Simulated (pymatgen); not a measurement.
# TiCr₂Se₄ seen with X-rays and with neutrons

TiCr₂Se₄ (space group Cm, No. 8); a = 13.498 Å, b = 3.631 Å, c = 6.398 Å and β = 116.4° (computed by DFT). Both patterns were computed from this one structure by kinematic theory, for X-rays of 0.3542 Å and neutrons of 1.5402 Å (nuclear scattering alone). The axis d doesn’t depend on the wavelength, so lines of the same planes stand at the same place.

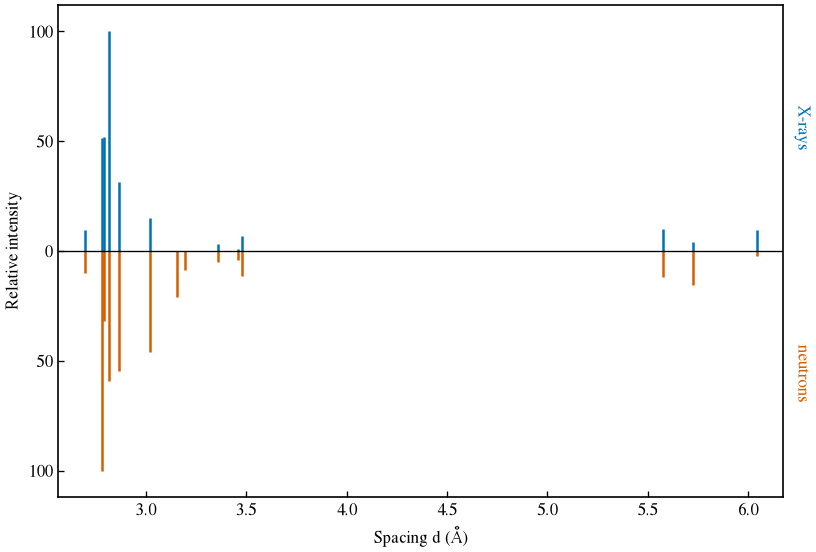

In the range that both cover, (111) (d = 2.817 Å) is the strongest line with X-rays and (311̄) (d = 2.780 Å) with neutrons. (311̄) goes from 52 % with X-rays to 100 % with neutrons. (111) goes from 100 % with X-rays to 59 % with neutrons. X-rays scatter from electrons, so Se with 34 of them outweighs Ti with 22, and the atoms' scattering falls off towards small d. Neutrons scatter from nuclei, without such a fall-off, and with scattering lengths that have nothing to do with the number of electrons: 8.0 fm for Se, 3.6 fm for Cr and −3.4 fm for Ti. The negative sign of Ti means a phase opposite to that of the other nuclei. Both patterns are scaled to their strongest line in the range shown; lines under about 1 % are missing. Whether TiCr₂Se₄ takes this structure at room conditions isn't tested here.

Wall times of the underlying runs (pymatgen, TiCr2Se4), all on 1 thread of AMD EPYC 7R43 (Zen 3), shared host:

| run | wall time |
| --- | --- |
| X-ray powder pattern | 5.2 s |
| neutron powder pattern | 4.7 s |
